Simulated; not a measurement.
# Na_Li (−1) in a 72-atom cell of Li3As (P6_3/mmc)

Wanted: the geometry of Na_Li at charge −1 in Li3As (P6_3/mmc), and the states that it brings. We take a cell of 72 host atoms with 1 Li taken out and 1 Na put in.

Method: plane-wave PAW DFT, LDA; relaxation and single points of a defect supercell at fixed charge in a uniform background.

## Step 1: The structure

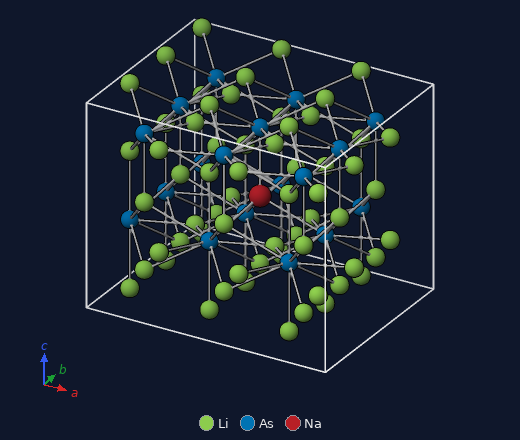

The starting structure, seen slightly off an axis (lithium green, arsenic blue, sodium red). Bonds to atoms that aren't drawn are left out. Some periodic images of atoms are drawn too.

The cell holds 72 atoms: 53 Li, 18 As and 1 Na. Its edges and angles: a = 12.773 Å, b = 12.773 Å, c = 7.598 Å, α = 90.0°, β = 90.0°, γ = 120.0°. It derives from Li3As (space group P6_3/mmc). Nearest the centre at fractional (0.556, 0.444, 0.415): Na37 at 0.00 Å, Li36 at 2.50 Å, As40 at 2.55 Å, As31 at 2.76 Å, Li57 at 2.76 Å, As63 at 2.76 Å, Li33 at 2.76 Å, Li65 at 2.76 Å. The cell carries charge −1.

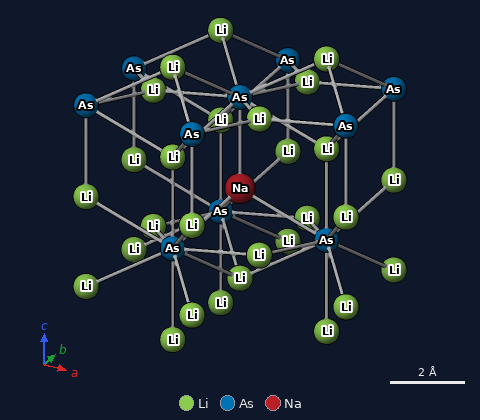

The atoms within 5 Å of the centre.

Screening for the image-charge correction: ε∞ = (7.40, 7.40, 7.57), ε0 = (11.50, 11.50, 11.92), computed on the host (DFPT, LDA).

The cell's shortest repeat is 7.6 Å.

The run is spin-polarised, with the moment locked to 1 μB.

## Step 2: Relaxation, LDA

Each atom starts 0.08 Å or so off its site in a random direction: a symmetric start keeps its symmetry, and would miss off-centre moves and Jahn–Teller distortions. Forces are taken at one point at (¼, ¼, ¼). The cell holds 1 electron more than the neutral one, with a uniform background that keeps it neutral on the whole. The electron count is odd, so at least one spin is unpaired; this run locks the moment at 1 μB.

Contents of qm1_M1.relax/input.yaml:

```yaml
crystal:
  lattice:
    - [12.77308708, -8.0e-08, 0.0]
    - [-6.38654346, 11.06181793, 0.0]
    - [0.0, 0.0, 7.59847797]
  atoms:
    - { symbol: Li, position: [0.0, 0.0, 0.25] }
    - { symbol: Li, position: [0.0, 0.0, 0.75] }
    - { symbol: Li, position: [0.11111111, 0.22222222, 0.58520882] }
    - { symbol: Li, position: [0.22222222, 0.11111111, 0.08520882] }
    - { symbol: Li, position: [0.22222222, 0.11111111, 0.41479118] }
    - { symbol: Li, position: [0.11111111, 0.22222222, 0.91479118] }
    - { symbol: As, position: [0.11111111, 0.22222222, 0.25] }
    - { symbol: As, position: [0.22222222, 0.11111111, 0.75] }
    - { symbol: Li, position: [0.0, 0.33333333, 0.25] }
    - { symbol: Li, position: [0.0, 0.33333333, 0.75] }
    - { symbol: Li, position: [0.11111111, 0.55555556, 0.58520882] }
    - { symbol: Li, position: [0.22222222, 0.44444444, 0.08520882] }
    - { symbol: Li, position: [0.22222222, 0.44444444, 0.41479118] }
    - { symbol: Li, position: [0.11111111, 0.55555556, 0.91479118] }
    - { symbol: As, position: [0.11111111, 0.55555556, 0.25] }
    - { symbol: As, position: [0.22222222, 0.44444444, 0.75] }
    - { symbol: Li, position: [0.0, 0.66666667, 0.25] }
    - { symbol: Li, position: [0.0, 0.66666667, 0.75] }
    - { symbol: Li, position: [0.11111111, 0.88888889, 0.58520882] }
    - { symbol: Li, position: [0.22222222, 0.77777778, 0.08520882] }
    - { symbol: Li, position: [0.22222222, 0.77777778, 0.41479118] }
    - { symbol: Li, position: [0.11111111, 0.88888889, 0.91479118] }
    - { symbol: As, position: [0.11111111, 0.88888889, 0.25] }
    - { symbol: As, position: [0.22222222, 0.77777778, 0.75] }
    - { symbol: Li, position: [0.33333333, 0.0, 0.25] }
    - { symbol: Li, position: [0.33333333, 0.0, 0.75] }
    - { symbol: Li, position: [0.44444444, 0.22222222, 0.58520882] }
    - { symbol: Li, position: [0.55555556, 0.11111111, 0.08520882] }
    - { symbol: Li, position: [0.55555556, 0.11111111, 0.41479118] }
    - { symbol: Li, position: [0.44444444, 0.22222222, 0.91479118] }
    - { symbol: As, position: [0.44444444, 0.22222222, 0.25] }
    - { symbol: As, position: [0.55555556, 0.11111111, 0.75] }
    - { symbol: Li, position: [0.33333333, 0.33333333, 0.25] }
    - { symbol: Li, position: [0.33333333, 0.33333333, 0.75] }
    - { symbol: Li, position: [0.44444444, 0.55555556, 0.58520882] }
    - { symbol: Li, position: [0.55555556, 0.44444444, 0.08520882] }
    - { symbol: Na, position: [0.55555556, 0.44444444, 0.41479118] }
    - { symbol: Li, position: [0.44444444, 0.55555556, 0.91479118] }
    - { symbol: As, position: [0.44444444, 0.55555556, 0.25] }
    - { symbol: As, position: [0.55555556, 0.44444444, 0.75] }
    - { symbol: Li, position: [0.33333333, 0.66666667, 0.25] }
    - { symbol: Li, position: [0.33333333, 0.66666667, 0.75] }
    - { symbol: Li, position: [0.44444444, 0.88888889, 0.58520882] }
    - { symbol: Li, position: [0.55555556, 0.77777778, 0.08520882] }
    - { symbol: Li, position: [0.55555556, 0.77777778, 0.41479118] }
    - { symbol: Li, position: [0.44444444, 0.88888889, 0.91479118] }
    - { symbol: As, position: [0.44444444, 0.88888889, 0.25] }
    - { symbol: As, position: [0.55555556, 0.77777778, 0.75] }
    - { symbol: Li, position: [0.66666667, 0.0, 0.25] }
    - { symbol: Li, position: [0.66666667, 0.0, 0.75] }
    - { symbol: Li, position: [0.77777778, 0.22222222, 0.58520882] }
    - { symbol: Li, position: [0.88888889, 0.11111111, 0.08520882] }
    - { symbol: Li, position: [0.88888889, 0.11111111, 0.41479118] }
    - { symbol: Li, position: [0.77777778, 0.22222222, 0.91479118] }
    - { symbol: As, position: [0.77777778, 0.22222222, 0.25] }
    - { symbol: As, position: [0.88888889, 0.11111111, 0.75] }
    - { symbol: Li, position: [0.66666667, 0.33333333, 0.25] }
    - { symbol: Li, position: [0.66666667, 0.33333333, 0.75] }
    - { symbol: Li, position: [0.77777778, 0.55555556, 0.58520882] }
    - { symbol: Li, position: [0.88888889, 0.44444444, 0.08520882] }
    - { symbol: Li, position: [0.88888889, 0.44444444, 0.41479118] }
    - { symbol: Li, position: [0.77777778, 0.55555556, 0.91479118] }
    - { symbol: As, position: [0.77777778, 0.55555556, 0.25] }
    - { symbol: As, position: [0.88888889, 0.44444444, 0.75] }
    - { symbol: Li, position: [0.66666667, 0.66666667, 0.25] }
    - { symbol: Li, position: [0.66666667, 0.66666667, 0.75] }
    - { symbol: Li, position: [0.77777778, 0.88888889, 0.58520882] }
    - { symbol: Li, position: [0.88888889, 0.77777778, 0.08520882] }
    - { symbol: Li, position: [0.88888889, 0.77777778, 0.41479118] }
    - { symbol: Li, position: [0.77777778, 0.88888889, 0.91479118] }
    - { symbol: As, position: [0.77777778, 0.88888889, 0.25] }
    - { symbol: As, position: [0.88888889, 0.77777778, 0.75] }
  host:
    repeats: [3, 3, 1]
    atoms:
      - { symbol: Li, position: [0.0, 0.0, 0.25] }
      - { symbol: Li, position: [0.0, 0.0, 0.75] }
      # ... 6 more atoms of the perfect host
total_charge: -1
basis:
  ecutwfc: 420
  xc_grid: 2
hamiltonian:
  xc: lda
kpoints:
  mp_grid: { grid: [1, 1, 1], shift: [0.25, 0.25, 0.25] }
magnetization:
  spin_polarized: true
  initial_magnetization: 1
  spin_locking: { lock_magnetization: hard }
scf:
  occupations: { method: fixed }
  max_iter: 60
output:
  forces: true
  charged_corrections:
    epsilon: [7.4, 7.4, 7.57]
    static_epsilon: [11.5, 11.5, 11.92]
    defect_position: [0.555556, 0.444444, 0.414785]
relax:
  f_tol: 0.03
  max_steps: 80
  random_displacement: { amplitude: 0.08, seed: 7568 }
checkpoint:
  write: "../qm1_M1.relax.run"
  compress: false
  write_wavefunctions: true
  write_every: 100000
```

The run is started by

```bash
$ dft run input.yaml --threads 4 --pin off --max-ram 6594MiB --backend cpu --events-out ev --progress --plain --runs-dir out
```

Numbers of over 12 decimals in the logs are rounded to 6 here.

The log of the run:

```text
[... repeated set-up lines and file paths are left out, and long positions are rounded to six places ...]
Engine: dft, aarch64-unknown-linux-gnu
Pseudopotentials: kind: paw
Pseudopotential: Li, paw, valence charge 3, recommended cutoff 420 eV (normal), Li.paw
Pseudopotential: As, paw, valence charge 15, recommended cutoff 420 eV (normal), As.paw
Pseudopotential: Na, paw, valence charge 9, recommended cutoff 420 eV (normal), Na.paw
Functional definition: SPW92
  exchange = slater_x
  correlation = pw_c
Crystal: 72 atoms, lattice volume = 1073.616 Å³
Basis set: ecut = 420 eV, 20953 PW (Γ), exchange–correlation on 180×180×108 points (8 copies of the dense FFT grid, shifted against one another)
Bands: 292, of which v1, the nominal top of the filled ones, is band 220 counted from 1 (219 counted from 0)
Symmetry: 1 space group operations
k-points: 1
Non-local potential: Li, projectors of the file, l = 0: 3, l = 1: 2, l = 2: 1
Non-local potential: As, projectors of the file, l = 0: 2, l = 1: 2, l = 2: 3, l = 3: 1
Non-local potential: Na, projectors of the file, l = 0: 3, l = 1: 2, l = 2: 1
PAW form: soft (Blöchl's): semilocal exchange-correlation on the pseudo side does not see the compensation charge
PAW frozen core: As, regenerated for the run's functional, and the local potential with it (the file was generated under x = pbe(κ = 0.804, μ = 0.219515), c = pbe(β = 0.066725))
PAW frozen core: Na, regenerated for the run's functional, and the local potential with it (the file was generated under x = pbe(κ = 0.804, μ = 0.219515), c = pbe(β = 0.066725))
PAW one-centre angular grid: Li, 110 points (default); XC on 64 Gauss nodes
PAW one-centre angular grid: As, 590 points (default); XC on 64 Gauss nodes
PAW one-centre angular grid: Na, 110 points (default); XC on 64 Gauss nodes
Initial density: superposition of atomic densities (chi_scale 0.1, normalization cell, long waves kept (reshape's long-wave potential 0.13 eV rms))
Starting moments: Σ|m| = 1 μB on 72 of 72 sites
Initial wavefunctions: pseudopotential atomic-orbital guess
Functional: x = slater, c = lda
iter 1 solved again at ethr=1.85e-3 eV; its pass at ethr=3.10e-3 eV (dr2=8.11e0 eV) is discarded
SCF iter   1: F=—  HF=-98129.788265 eV  |F-HF|=—  |Δ(HF+E_count)|=         —  Δρ=1.36e-2 (↑1.27e-2 ↓1.36e-2)  dr2=8.13e0  dr2_m=2.46e-2  M=1.000 μB ∫|m|=1.001 μB  β_m=0.30  ethr=1.85e-3  ⟨swp⟩=1.0  Hψ=2508  notcnv=0  defer=130
preconditioner: auto → Resta (q_TF=auto, 2.351 Å⁻¹)  ε∞=3.3  [insulator: Δε(μ)=0.107 eV  Ē_g=8.910 eV  n_scr=232 (ndim 8)  ℏωp=13.6 eV  f_vac=0.000  ε∞_Penn≈3.3]
spin=Collinear: Resta preconditioning applied to the charge; magnetization (m = ρ↑ − ρ↓) channel mixes plain (no charge-response kernel on spin).
SCF iter   2: F=—  HF=-98128.715050 eV  |F-HF|=—  |Δ(HF+E_count)|=    1.07e0  Δρ=9.97e-3 (↑9.28e-3 ↓9.97e-3)  dr2=4.27e0  dr2_m=1.21e-2  M=1.000 μB ∫|m|=1.003 μB  β_m=0.65  ethr=1.85e-3  ⟨swp⟩=2.0  Hψ=459  notcnv=0  defer=137
SCF iter   3: F=—  HF=-98127.623691 eV  |F-HF|=—  |Δ(HF+E_count)|=    1.09e0  Δρ=1.70e-3 (↑1.69e-3 ↓1.70e-3)  dr2=3.23e-1  dr2_m=3.45e-4  M=1.000 μB ∫|m|=1.033 μB  β_m=0.67  ethr=9.73e-4  ⟨swp⟩=2.0  Hψ=612  notcnv=0  defer=138
SCF iter   4: F=—  HF=-98127.566106 eV  |F-HF|=—  |Δ(HF+E_count)|=   5.76e-2  Δρ=5.36e-4 (↑5.36e-4 ↓5.32e-4)  dr2=1.96e-2  dr2_m=5.47e-5  M=1.000 μB ∫|m|=1.043 μB  β_m=0.77  ethr=7.36e-5  ⟨swp⟩=3.0  Hψ=781  notcnv=0  defer=141
SCF iter   5: F=—  HF=-98127.566542 eV  |F-HF|=—  |Δ(HF+E_count)|=   4.36e-4  Δρ=1.98e-4 (↑1.98e-4 ↓1.98e-4)  dr2=2.81e-3  dr2_m=6.81e-6  M=1.000 μB ∫|m|=1.044 μB  β_m=0.78  ethr=4.46e-6  ⟨swp⟩=3.0  Hψ=893  notcnv=0  defer=141
SCF iter   6: F=—  HF=-98127.566470 eV  |F-HF|=—  |Δ(HF+E_count)|=   7.18e-5  Δρ=5.60e-5 (↑5.60e-5 ↓5.56e-5)  dr2=2.77e-4  dr2_m=5.25e-7  M=1.000 μB ∫|m|=1.043 μB  β_m=0.80  ethr=6.40e-7  ⟨swp⟩=2.0  Hψ=889  notcnv=0  defer=141
SCF iter   7: F=—  HF=-98127.566487 eV  |F-HF|=—  |Δ(HF+E_count)|=   1.77e-5  Δρ=1.91e-5 (↑1.91e-5 ↓1.91e-5)  dr2=2.41e-5  dr2_m=4.00e-8  M=1.000 μB ∫|m|=1.043 μB  β_m=0.77  ethr=6.32e-8  ⟨swp⟩=2.0  Hψ=956  notcnv=0  defer=141
SCF iter   8: F=-98127.566486 eV  HF=-98127.566487 eV  |F-HF|=7.77e-7  |Δ(HF+E_count)|=   6.91e-7  Δρ=5.76e-6 (↑5.74e-6 ↓5.76e-6)  dr2=2.06e-6  dr2_m=6.55e-9  M=1.000 μB ∫|m|=1.043 μB  ethr=5.13e-9  ⟨swp⟩=3.0  Hψ=1470  notcnv=0
SCF 1 converged in 8 iterations: F = -98127.566486 eV  dr2 = 2.06e-6
  greatest PAW one-centre occupation: 1.000 electrons in one spin orbital (limit 2), on the Li atom at site 56 (counted from 0), in its partial waves of l = 0
relax step   1: F+E_penalty+E_count = -98127.56648602 eV  Δ(F+E_penalty+E_count) = +0.000e0 eV  max|allowed force component| = 1.025e0 eV/Å  Δτ_max = 0.0000 Å  (8 SCF iters, dr2 threshold 2.25e-5 eV, accepted)
[... the SCF cycles and remarks between the steps are left out from here to the last step ...]
relax step   2: F+E_penalty+E_count = -98128.48351462 eV  Δ(F+E_penalty+E_count) = -9.170e-1 eV  max|allowed force component| = 2.417e-1 eV/Å  Δτ_max = 0.1818 Å  (6 SCF iters, dr2 threshold 6.57e-5 eV, accepted)
relax step   3: F+E_penalty+E_count = -98128.67136054 eV  Δ(F+E_penalty+E_count) = -1.878e-1 eV  max|allowed force component| = 7.536e-2 eV/Å  Δτ_max = 0.1184 Å  (6 SCF iters, dr2 threshold 3.65e-6 eV, accepted)
relax step   4: F+E_penalty+E_count = -98128.67455696 eV  Δ(F+E_penalty+E_count) = -3.196e-3 eV  max|allowed force component| = 7.034e-2 eV/Å  Δτ_max = 0.0500 Å  (7 SCF iters, accepted)
relax step   5: F+E_penalty+E_count = -98128.60737341 eV  Δ(F+E_penalty+E_count) = +6.718e-2 eV  max|allowed force component| = 1.870e-1 eV/Å  Δτ_max = 0.0948 Å  (7 SCF iters, rejected (line search))
relax step   6: F+E_penalty+E_count = -98128.67912013 eV  Δ(F+E_penalty+E_count) = -4.563e-3 eV  max|allowed force component| = 3.475e-2 eV/Å  Δτ_max = 0.0344 Å  (7 SCF iters, accepted)
SCF iter   1: F=—  HF=-98128.681218 eV  |F-HF|=—  |Δ(HF+E_count)|=         —  Δρ=4.32e-4 (↑3.70e-4 ↓4.32e-4)  dr2=3.17e-3  dr2_m=3.11e-5  M=1.000 μB ∫|m|=1.042 μB  β_m=0.30  ethr=1.59e-5  ⟨swp⟩=5.0  Hψ=1099  notcnv=0  defer=141
SCF iter   2: F=—  HF=-98128.680969 eV  |F-HF|=—  |Δ(HF+E_count)|=   2.49e-4  Δρ=3.10e-4 (↑2.67e-4 ↓3.10e-4)  dr2=1.69e-3  dr2_m=1.65e-5  M=1.000 μB ∫|m|=1.042 μB  β_m=0.65  ethr=7.21e-7  ⟨swp⟩=1.0  Hψ=600  notcnv=0  defer=134
SCF iter   3: F=—  HF=-98128.680691 eV  |F-HF|=—  |Δ(HF+E_count)|=   2.78e-4  Δρ=1.85e-5 (↑1.85e-5 ↓1.79e-5)  dr2=2.16e-5  dr2_m=8.32e-8  M=1.000 μB ∫|m|=1.042 μB  β_m=0.71  ethr=3.85e-7  ⟨swp⟩=2.0  Hψ=889  notcnv=0  defer=134
SCF iter   4: F=—  HF=-98128.680540 eV  |F-HF|=—  |Δ(HF+E_count)|=   1.51e-4  Δρ=8.28e-6 (↑7.92e-6 ↓8.28e-6)  dr2=2.38e-6  dr2_m=1.24e-8  M=1.000 μB ∫|m|=1.042 μB  β_m=0.78  ethr=4.91e-9  ⟨swp⟩=2.0  Hψ=781  notcnv=0  defer=134
SCF iter   5: F=—  HF=-98128.680540 eV  |F-HF|=—  |Δ(HF+E_count)|=   1.53e-7  Δρ=2.20e-6 (↑2.02e-6 ↓2.20e-6)  dr2=1.79e-7  dr2_m=6.03e-10  M=1.000 μB ∫|m|=1.042 μB  β_m=0.78  ethr=5.42e-10  ⟨swp⟩=2.0  Hψ=781  notcnv=0  defer=134
SCF iter   6: F=-98128.680540 eV  HF=-98128.680540 eV  |F-HF|=1.19e-8  |Δ(HF+E_count)|=   5.92e-9  Δρ=7.08e-7 (↑6.66e-7 ↓7.08e-7)  dr2=2.18e-8  dr2_m=6.40e-11  M=1.000 μB ∫|m|=1.042 μB  ethr=2.28e-11  ⟨swp⟩=3.0  Hψ=1362  notcnv=0
SCF 7 converged in 6 iterations: F = -98128.680540 eV  dr2 = 2.18e-8
relax step   7: F+E_penalty+E_count = -98128.68053965 eV  Δ(F+E_penalty+E_count) = -1.420e-3 eV  max|allowed force component| = 2.576e-2 eV/Å  Δτ_max = 0.0241 Å  (6 SCF iters, accepted)
NSCF: frozen V_eff on 1 k-points
the band table was solved once a step of the walk had ended and its energy, with any forces and stress, was formed, with the checks that follow a solve (2470 applications of the Hamiltonian). They found nothing against the state; [...]
SCF converged after 6 iterations
Stability checked in part: among states of this total moment the steps that led to this state did not find it unstable. No probe was made; neither looks for a lower state of another moment (fixed_total_moment; see scf.lower_state_search)
Magnetization: 1.0000 μB (220.0000 up, 219.0000 down)
Absolute magnetization: 1.0450 μB (∫|ρ↑−ρ↓|, with the PAW one-centre terms)
Spin contamination: 0.0005 ħ² per cell (⟨S²⟩ above its minimum at these occupations)
Per-site moments (μB) at R_I (Å): [(0.00596419, 1.006354), (0.00565479, 1.007030), (0.00365831, 1.039589), [... 69 left out ...]
Free energy (F): -98128.680540 eV
Harris-Foulkes:  -98128.680540 eV  (|F-HF|=1.19e-8)
Internal energy: -98128.680540 eV  (E = F + TS)
E sigma→0 (E₀):  -98128.680540 eV
Fermi energy:    6.108032 (↑ 6.108032, ↓ 4.377363) eV
--- Per-component energies (eV) ---
  E_band       = -9590.311719
  E_kinetic    = 3222.095489
  E_local      = -45243.670374  (includes V_loc(G=0)·N_el)
  E_nonlocal   = -13598.928372
  E_hartree    = 22440.084096
  E_xc         = -2061.663336
  E_vxc        = -2267.907956  (∫ρ·V_xc dr)
  E_paw        = -32804.394246  (= ΣΔE_a)
  E_vpaw       = 3417.926716  (= ΣTr[D̂ρ^β])
  E_aug_tail   = 0.000351  (compensation charges beyond the density's cutoff)
  E_ewald      = -30119.699179
  E_core_change = 37.495031  (= ΣΔE_core)
  E_smearing   = -0.000000  (= −TS)
  E_closure    = 0.000000  (closes the sum)
  E_deformation_potential = -13.968580  (in the stress; not in F)
  Σ components = -98128.680540   (vs F -98128.680540, Δ=0.00e0)
--- Forces (eV/Å), atoms counted from 1 ---
  atom   1  Li    -0.00162802    -0.01126275     0.00145593
  atom   2  Li    -0.00083800     0.00593401     0.00186893
  [... 24 atoms left out ...]
  atom  27  Li     0.00344501     0.00177142    -0.00053848
  [... 3 atoms left out ...]
  atom  31  As     0.00892326     0.00377630    -0.00289837
  [... 1 atom left out ...]
  atom  33  Li    -0.00557475    -0.00706029    -0.00095677
  [... 2 atoms left out ...]
  atom  36  Li    -0.00180449    -0.00031666     0.00093166
  atom  37  Na    -0.00225088     0.00345035    -0.00176284
  [... 1 atom left out ...]
  atom  39  As     0.01508229     0.01766453     0.00647123
  atom  40  As    -0.01129448    -0.00476555     0.00034768
  [... 16 atoms left out ...]
  atom  57  Li    -0.00365828    -0.00663243     0.00280992
  [... 5 atoms left out ...]
  atom  63  As     0.00427045     0.01640169    -0.00041239
  [... 1 atom left out ...]
  atom  65  Li    -0.00405437    -0.00983065    -0.00182191
  [... 7 atoms left out ...]
  max |Σ_I F_I| component: 9.04e-5 eV/Å
--- Charged-cell corrections in eV (Makov–Payne, q = -1.000 e, ε = [11.500, 11.500, 11.920]) ---
  F (periodic)     = -98128.680540  (uncorrected; the corrections below are reported, never added to it)
  E_corr1          = +0.160100  (monopole, q²α_M/2ε̄L, of the cell on which ε is isotropic)
  F Makov-Payne    = -98128.520440  (F + E_corr1; no measured alignment; for a localised charge, not one spread in a band: unchecked)
  no potential alignment in this run, which stands beside a crystal: run the host's input off dft write-host-input, and read the two finished runs by dft place-levels (neither reads a slab, a wire or a sheet, whose cell leaves a vacuum)
--- Band table (eV) ---
  k-point 0 ↑: bands = ["-46.2671", "-40.0261", "-40.0229", "-40.0187", [... 284 left out ...] "11.1408", "11.1637", "11.1889", "11.2961"]
  k-point 0 ↓: bands = ["-46.2656", "-40.0226", "-40.0201", "-40.0163", [... 284 left out ...] "11.1740", "11.1883", "11.2194", "11.3273"]
--- Relaxed structure (7 steps of the walk, 6 accepted, 0 SCFs on fresh bases) ---
  F+E_penalty+E_count = -98128.68053965 eV   max|allowed force component| = 2.576e-2 eV/Å
  atoms:
    - { symbol: Li, position: [-0.000675, -0.000173, 0.256858] }
    - { symbol: Li, position: [0.000316, -0.000739, 0.754698] }
    [... 24 atoms left out ...]
    - { symbol: Li, position: [0.442710, 0.214828, 0.588798] }
    [... 3 atoms left out ...]
    - { symbol: As, position: [0.440400, 0.218075, 0.249772] }
    [... 1 atom left out ...]
    - { symbol: Li, position: [0.331290, 0.332671, 0.232013] }
    [... 2 atoms left out ...]
    - { symbol: Li, position: [0.557369, 0.442628, 0.092971] }
    - { symbol: Na, position: [0.552874, 0.446634, 0.428051] }
    [... 1 atom left out ...]
    - { symbol: As, position: [0.439737, 0.558890, 0.246668] }
    - { symbol: As, position: [0.557292, 0.441765, 0.775034] }
    [... 16 atoms left out ...]
    - { symbol: Li, position: [0.666818, 0.332556, 0.244522] }
    [... 5 atoms left out ...]
    - { symbol: As, position: [0.781103, 0.558600, 0.249126] }
    [... 1 atom left out ...]
    - { symbol: Li, position: [0.666733, 0.668127, 0.231938] }
    [... 7 atoms left out ...]
```

Run time: 3.4 min. Hardware: 4 threads of Arm Neoverse V1, shared host; peak memory 3.3 GiB.

(Continued in part 2 of 2.)

[Logs are printed without paths, hosts, clocks, repeated set-up lines and the standing remarks that a program may print on its own settings, such as how far it seeks lower states.]

[Hosts, paths, dates, database ids (printed as entryN), source tags and the programs' standing remarks are cut or masked in the printed files.]

[A defect's name tells the site on which it was built; relaxed atoms can leave that site.]

[For some hosts the program warned that the k-mesh of the response run may be too coarse for force constants and the static dielectric constant; such warnings are not shown here.]
